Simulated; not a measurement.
# Which axis? Three views of CsAlF₄

CsAlF₄ (space group P6̄2m, No. 189); a = 9.437 Å and c = 3.720 Å. This is the relaxed structure, by PBEsol.

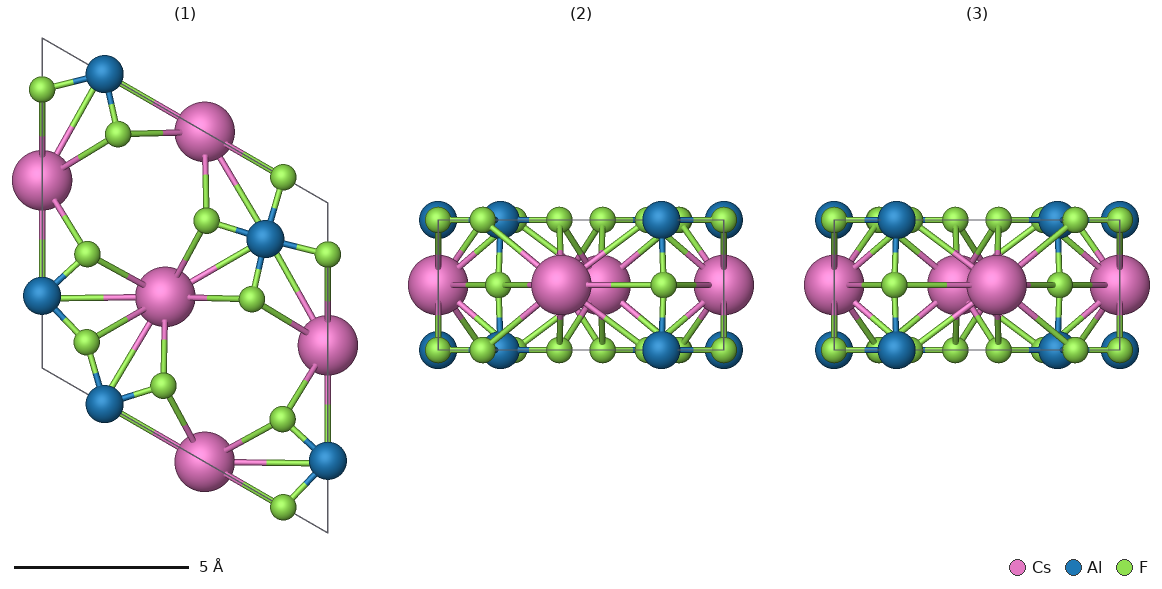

**Which panel looks down c?** Panel (1). Down c the outline of a hexagonal cell is a rhombus with angles of 60° and 120°, 9.44 Å on a side. The other two show rectangles of 8.17 by 3.72 Å, since a and b make an angle of 120° and so one of them is seen foreshortened.

Atoms that lie behind one another merge in such a view: the 42 balls drawn show at 26 places down a, 26 places down b and 25 places down c.

The structure is taken as given: this run doesn't tell whether it is the form that the compound takes at room conditions.

Cost of the run (cell relaxation, PBEsol, CsAlF4, 18 atoms, k-mesh 4×4×8, cutoff 420 eV): 52 s of wall time on 4 threads of Arm Neoverse V1, shared host.
